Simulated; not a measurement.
# Structural relaxation of amorphous Si0.7Ge0.3 (77 atoms)

Wanted: the relaxed structure of amorphous Si0.7Ge0.3 (77 atoms) and its electronic structure.

Main program and level: unnamed code; Kohn-Sham DFT, PBE, PAW (set soft_2), plane waves.

**1. The starting structure**

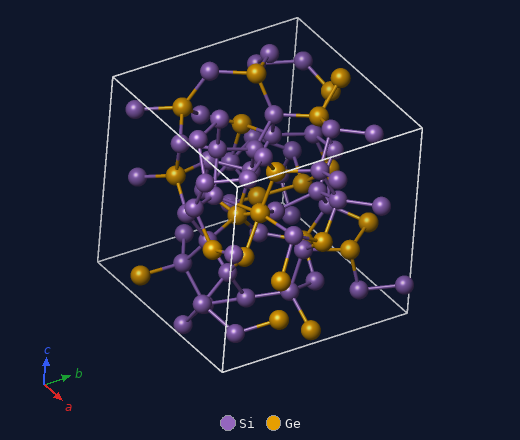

The starting structure, seen from a free direction (silicon purple, germanium orange). Some periodic images of atoms are drawn too.

The cell holds 77 atoms: 54 Si and 23 Ge. Cell: a = 11.826 Å, b = 11.826 Å, c = 11.826 Å, α = 90.0°, β = 90.0°, γ = 90.0°. 77 atoms (54 Si, 23 Ge) placed at random at 3.2 g/cm³, melted at 3500 K for 10 ps at fixed volume with the Tersoff potential (Tersoff, Phys. Rev. B 39, 5566 (1989)). Quenched from 3500 K to 500 K at 20 K/ps and fixed volume, annealed at 1200 K for 50 ps, held 5 ps, then minimised at fixed cell.

Before any run, some limits are plain. The quench rate of 20 K/ps is many orders above laboratory rates, so the cell is likely richer in defects and strain than a real sample. The starting topology of bonds comes from the classical model. Only the Γ point is sampled, in a cell whose shortest periodic width is 12 Å.

**2. Single point at the start**

The forces at the start show how far the geometry lies from a minimum of this functional.

The input, input.yaml:

```yaml
crystal:
  lattice:
    - [11.8258, 0.0, 0.0]
    - [0.0, 11.8258, 0.0]
    - [0.0, 0.0, 11.8258]
  atoms:
    - { symbol: Si, position: [0.06537, 0.45636, 0.68768] }
    - { symbol: Si, position: [0.84203, 0.85277, 0.91965] }
    - { symbol: Si, position: [0.65719, 0.35276, 0.08507] }
    - { symbol: Si, position: [0.56235, 0.1988, 0.6302] }
    - { symbol: Si, position: [0.69934, 0.71698, 0.90521] }
    - { symbol: Si, position: [0.77285, 0.50644, 0.14015] }
    - { symbol: Si, position: [0.97126, 0.03158, 0.61043] }
    - { symbol: Si, position: [0.75027, 0.5803, 0.32833] }
    - { symbol: Si, position: [0.65686, 0.02468, 0.67553] }
    - { symbol: Si, position: [0.08271, 0.96883, 0.34062] }
    - { symbol: Si, position: [0.65298, 0.24287, 0.25457] }
    - { symbol: Si, position: [0.31187, 0.68054, 0.65448] }
    - { symbol: Si, position: [0.08504, 0.12014, 0.47071] }
    - { symbol: Si, position: [0.1604, 0.41675, 0.99236] }
    - { symbol: Si, position: [0.60078, 0.05696, 0.00158] }
    - { symbol: Si, position: [0.50628, 0.23757, 0.99703] }
    - { symbol: Si, position: [0.29088, 0.18928, 0.75227] }
    - { symbol: Si, position: [0.1136, 0.96608, 0.84483] }
    - { symbol: Si, position: [0.36118, 0.87234, 0.62792] }
    - { symbol: Si, position: [0.46194, 0.25974, 0.30808] }
    - { symbol: Si, position: [0.91492, 0.39809, 0.56134] }
    - { symbol: Si, position: [0.37632, 0.60334, 0.18884] }
    - { symbol: Si, position: [0.04105, 0.67723, 0.12366] }
    - { symbol: Si, position: [0.63072, 0.72206, 0.52745] }
    - { symbol: Si, position: [0.09966, 0.61756, 0.40389] }
    - { symbol: Si, position: [0.79168, 0.60547, 0.77278] }
    - { symbol: Si, position: [0.59106, 0.52544, 0.45936] }
    - { symbol: Si, position: [0.8191, 0.69922, 0.59953] }
    - { symbol: Si, position: [0.56135, 0.83697, 0.37609] }
    - { symbol: Si, position: [0.14921, 0.94307, 0.03847] }
    - { symbol: Si, position: [0.88583, 0.80682, 0.11954] }
    - { symbol: Si, position: [0.39484, 0.61938, 0.83293] }
    - { symbol: Si, position: [0.97614, 0.57206, 0.8412] }
    - { symbol: Si, position: [0.99681, 0.97438, 0.15828] }
    - { symbol: Si, position: [0.19604, 0.32272, 0.1666] }
    - { symbol: Si, position: [0.1744, 0.42648, 0.35667] }
    - { symbol: Si, position: [0.70876, 0.69018, 0.09965] }
    - { symbol: Si, position: [0.00511, 0.8036, 0.42077] }
    - { symbol: Si, position: [0.15034, 0.74879, 0.97582] }
    - { symbol: Si, position: [0.01096, 0.78391, 0.82596] }
    - { symbol: Si, position: [0.48487, 0.46181, 0.7494] }
    - { symbol: Si, position: [0.40023, 0.5141, 0.56749] }
    - { symbol: Si, position: [0.89446, 0.13348, 0.1046] }
    - { symbol: Si, position: [0.73683, 0.01515, 0.86086] }
    - { symbol: Si, position: [0.8595, 0.15977, 0.90869] }
    - { symbol: Si, position: [0.55597, 0.85118, 0.66354] }
    - { symbol: Si, position: [0.983, 0.8217, 0.62439] }
    - { symbol: Si, position: [0.22521, 0.40561, 0.55425] }
    - { symbol: Si, position: [0.01191, 0.12984, 0.78925] }
    - { symbol: Si, position: [0.74607, 0.31967, 0.9095] }
    - { symbol: Si, position: [0.43399, 0.15037, 0.47333] }
    - { symbol: Si, position: [0.35941, 0.20629, 0.14234] }
    - { symbol: Si, position: [0.4633, 0.27012, 0.79962] }
    - { symbol: Si, position: [0.71214, 0.07185, 0.17364] }
    - { symbol: Ge, position: [0.96905, 0.49631, 0.05056] }
    - { symbol: Ge, position: [0.11919, 0.64881, 0.60939] }
    - { symbol: Ge, position: [0.53658, 0.73403, 0.20102] }
    - { symbol: Ge, position: [0.77869, 0.23462, 0.41673] }
    - { symbol: Ge, position: [0.20762, 0.70491, 0.2517] }
    - { symbol: Ge, position: [0.28037, 0.58795, 0.99656] }
    - { symbol: Ge, position: [0.43933, 0.94001, 0.95459] }
    - { symbol: Ge, position: [0.13096, 0.30298, 0.8164] }
    - { symbol: Ge, position: [0.72394, 0.94866, 0.34199] }
    - { symbol: Ge, position: [0.99293, 0.28971, 0.39509] }
    - { symbol: Ge, position: [0.6952, 0.36328, 0.56231] }
    - { symbol: Ge, position: [0.90188, 0.57143, 0.4638] }
    - { symbol: Ge, position: [0.98574, 0.30212, 0.17835] }
    - { symbol: Ge, position: [0.26603, 0.90477, 0.29249] }
    - { symbol: Ge, position: [0.52052, 0.77637, 0.8488] }
    - { symbol: Ge, position: [0.25549, 0.20494, 0.55371] }
    - { symbol: Ge, position: [0.68848, 0.43756, 0.75768] }
    - { symbol: Ge, position: [0.4031, 0.94663, 0.44212] }
    - { symbol: Ge, position: [0.30702, 0.98909, 0.78945] }
    - { symbol: Ge, position: [0.78601, 0.04985, 0.51823] }
    - { symbol: Ge, position: [0.32238, 0.00484, 0.11796] }
    - { symbol: Ge, position: [0.4001, 0.45786, 0.345] }
    - { symbol: Ge, position: [0.83408, 0.77664, 0.31498] }
kpoints:
  mp_grid: { grid: [1, 1, 1] }
hamiltonian:
  xc: pbe
scf:
  occupations: { method: gaussian, width: 0.025 }
output:
  forces: true
```

The run is started by

```sh
$ dft run input.yaml --threads 4 --pin off --max-ram 8192MiB --backend cpu --events-out ev --progress --plain --runs-dir out
```

Numbers of over 12 decimals in the logs are rounded to 6 here.

The program printed:

```text
Engine: dft, aarch64-unknown-linux-gnu
Pseudopotentials: kind: paw
Pseudopotential: Si, paw, valence charge 4, recommended cutoff 420 eV (normal), Si.paw
Pseudopotential: Ge, paw, valence charge 14, recommended cutoff 420 eV (normal), Ge.paw
[... 5 lines on functional and potentials left out ...]
Crystal: 77 atoms, lattice volume = 1653.833 Å³
Basis set: ecut = 420 eV, 32423 PW (Γ), exchange–correlation on 160×160×160 points (8 copies of the dense FFT grid, shifted against one another)
Bands: 346, of which v1, the nominal top of the filled ones, is band 269 counted from 1 (268 counted from 0)
Symmetry: 1 space group operations
Space group: P1 (ITA 1), of the structure as read, at distance tolerance 1.2e-4 Å
k-points: 1
[... 5 lines on functional and potentials left out ...]
Initial density: superposition of atomic densities (neutral atoms: chi_scale 0, normalization atom), corrected by the library's trained network
Initial wavefunctions: pseudopotential atomic-orbital guess
Functional: x = pbe(κ = 0.804, μ = 0.219515), c = pbe(β = 0.066725)
SCF iter   1: F=—  HF=-133095.194778 eV  |F-HF|=—  |Δ(HF+E_count)|=         —  Δρ=4.04e-3  dr2=7.03e-1  ethr=1.77e-3  ⟨swp⟩=6.0  Hψ=1400  notcnv=0  defer=20
preconditioner: auto → LDOS  [insulator: Δε(μ)=0.080 eV  Ē_g=7.519 eV  σ=0.025 eV  W_gap=0.98  n_scr=340 (ndim 8)  ℏωp=16.0 eV  f_vac=0.012  D(μ)=6.91/eV (n_scr^D=18)  ε∞_Penn≈5.5  β→1.0]
SCF iter   2: F=—  HF=-133095.173231 eV  |F-HF|=—  |Δ(HF+E_count)|=   2.15e-2  Δρ=3.20e-3  dr2=8.76e-1  ethr=1.31e-4  ⟨swp⟩=3.0  Hψ=529  notcnv=0  defer=71
SCF iter   3: F=—  HF=-133095.080096 eV  |F-HF|=—  |Δ(HF+E_count)|=   9.31e-2  Δρ=9.90e-4  dr2=6.34e-2  ethr=1.31e-4  ⟨swp⟩=2.0  Hψ=399  notcnv=0  defer=71
SCF iter   4: F=—  HF=-133095.074187 eV  |F-HF|=—  |Δ(HF+E_count)|=   5.91e-3  Δρ=3.50e-4  dr2=8.55e-3  ethr=1.18e-5  ⟨swp⟩=2.0  Hψ=341  notcnv=0  defer=37
automatic band count: iteration 4 solves 312 bands in place of 346: the levels show a gap, and the empty bands left out lie too high to hold charge; the band table lists the bands solved (type scf.n_extra_bands for more)
SCF iter   5: F=—  HF=-133095.073456 eV  |F-HF|=—  |Δ(HF+E_count)|=   7.30e-4  Δρ=1.70e-4  dr2=2.03e-3  ethr=1.59e-6  ⟨swp⟩=2.0  Hψ=381  notcnv=0  defer=37
SCF iter   6: F=—  HF=-133095.073286 eV  |F-HF|=—  |Δ(HF+E_count)|=   1.70e-4  Δρ=5.89e-5  dr2=2.11e-4  ethr=3.77e-7  ⟨swp⟩=2.0  Hψ=436  notcnv=0  defer=37
SCF iter   7: F=—  HF=-133095.073236 eV  |F-HF|=—  |Δ(HF+E_count)|=   5.01e-5  Δρ=2.89e-5  dr2=4.70e-5  ethr=3.92e-8  ⟨swp⟩=2.0  Hψ=513  notcnv=0  defer=37
SCF iter   8: F=—  HF=-133095.073591 eV  |F-HF|=—  |Δ(HF+E_count)|=   3.55e-4  Δρ=1.59e-5  dr2=1.45e-5  ethr=8.73e-9  ⟨swp⟩=2.0  Hψ=557  notcnv=0  defer=37
SCF iter   9: F=—  HF=-133095.073590 eV  |F-HF|=—  |Δ(HF+E_count)|=   1.53e-6  Δρ=8.09e-6  dr2=4.38e-6  ethr=2.70e-9  ⟨swp⟩=2.0  Hψ=514  notcnv=0  defer=37
SCF iter  10: F=—  HF=-133095.073589 eV  |F-HF|=—  |Δ(HF+E_count)|=   5.22e-7  Δρ=4.14e-6  dr2=9.52e-7  ethr=8.14e-10  ⟨swp⟩=2.0  Hψ=358  notcnv=0  defer=37
SCF iter  11: F=—  HF=-133095.073589 eV  |F-HF|=—  |Δ(HF+E_count)|=   1.01e-7  Δρ=2.15e-6  dr2=2.59e-7  ethr=1.77e-10  ⟨swp⟩=2.0  Hψ=545  notcnv=0  defer=37
SCF iter  12: F=-133095.073589 eV  HF=-133095.073589 eV  |F-HF|=5.61e-8  |Δ(HF+E_count)|=   1.23e-8  Δρ=1.12e-6  dr2=7.25e-8  ethr=1.86e-11  ⟨swp⟩=4.0  Hψ=928  notcnv=0
SCF 1 converged in 12 iterations: F = -133095.073589 eV  dr2 = 7.25e-8
  greatest PAW one-centre occupation: 0.998 electrons in one spin orbital (limit 2), on the Ge atom at site 66 (counted from 0), in its partial waves of l = 2
SCF converged after 12 iterations
Free energy (F): -133095.073589 eV
Harris-Foulkes:  -133095.073589 eV  (|F-HF|=5.61e-8)
Internal energy: -133095.054740 eV  (E = F + TS)
E sigma→0 (E₀):  -133095.064164 eV
Entropy (-TS):   -0.018849 eV (-0.245 meV/atom)
Fermi energy:    6.716122 eV
--- Per-component energies (eV) ---
  E_band       = -3607.410549
  E_kinetic    = 4697.126758
  E_local      = -73064.907596  (includes V_loc(G=0)·N_el)
  E_nonlocal   = 11006.183480
  E_hartree    = 32518.764333
  E_xc         = -4700.466900
  E_vxc        = -3985.574860  (∫ρ·V_xc dr)
  E_paw        = -74123.331607  (= ΣΔE_a)
  E_vpaw       = -7297.771543  (= ΣTr[D̂ρ^β])
  E_aug_tail   = 0.007040  (compensation charges beyond the density's cutoff)
  E_ewald      = -29428.430248
  E_smearing   = -0.018849  (= −TS)
  E_closure    = 0.000000  (closes the sum)
  Σ components = -133095.073589   (vs F -133095.073589, Δ=0.00e0)
--- Forces (eV/Å), atoms counted from 1 ---
  atom   1  Si    -0.19110830    -0.10872526     0.59174455
  atom   2  Si     0.10219784    -0.09744088     0.31808166
  atom   3  Si    -0.10048787    -0.14193665    -0.19362408
  atom   4  Si    -0.06452950    -0.12781138     0.33659206
  atom   5  Si     0.11640389    -0.18002746    -0.16095546
  atom   6  Si    -0.09221543     0.63149800     0.22161955
  atom   7  Si     0.16002104     0.34433331    -0.21251391
  atom   8  Si    -0.10795482     0.23184198    -0.19476678
  atom   9  Si    -0.18980752     0.20710854    -0.08301467
  atom  10  Si    -0.01122631     0.23788694    -0.15481161
  atom  11  Si    -0.12421447    -0.26704752    -0.47285602
  atom  12  Si     0.62349352    -0.32708789     0.16116713
  atom  13  Si    -0.28785429    -0.14628441     0.36645808
  atom  14  Si    -0.30061101    -0.16190782     0.33950742
[...]
atom  76  Ge     0.10423756     0.13219336     0.16533551
  atom  77  Ge    -0.20986478    -0.45359995     0.34989579
  max |Σ_I F_I| component: 1.98e-5 eV/Å
```

It took 17 s on 4 threads of Arm Neoverse V1, shared host; peak memory 1.8 GiB; 65 s of CPU time.

The column dr2 measures how far the density is from self-consistency, as an energy; F and HF (Harris–Foulkes) agree once it is small.

Read from the output:

| Item | Value |
| --- | --- |
| free energy | -133095.0736 eV |
| free energy per atom | -1728.5074 eV/atom |
| SCF cycles | 12 |
| r.m.s. force component | 0.2508 eV/Å |
| longest force | 0.9737 eV/Å |
| Fermi energy | 6.716 eV |

The r.m.s. force component of 0.25 eV/Å sets the starting point.

Neighbours are counted within 2.83 Å (Si-Si), 2.93 Å (Si-Ge), 2.98 Å (Ge-Ge).

Length of the force by element and coordination:

| element | coordination | atoms | mean length of the force (eV/Å) | spread | least | most |
| --- | --- | --- | --- | --- | --- | --- |
| Ge | all | 23 | 0.375 | 0.141 | 0.0699 | 0.610 |
| Ge | 3 | 1 | 0.259 | 0 | 0.259 | 0.259 |
| Ge | 4 | 18 | 0.370 | 0.143 | 0.0699 | 0.610 |
| Ge | 5 | 4 | 0.424 | 0.131 | 0.236 | 0.604 |
| Si | all | 54 | 0.411 | 0.179 | 0.0994 | 0.974 |
| Si | 3 | 1 | 0.785 | 0 | 0.785 | 0.785 |
| Si | 4 | 45 | 0.405 | 0.174 | 0.0994 | 0.974 |
| Si | 5 | 8 | 0.398 | 0.169 | 0.131 | 0.631 |

[end of part 1 of 3]

[Logs are printed without paths, hosts, clocks, repeated set-up lines and the standing remarks that a program may print on its own settings, such as how far it seeks lower states.]

[Hosts, paths, dates, database ids (printed as entryN), source tags and the programs' standing remarks are cut or masked in the printed files.]
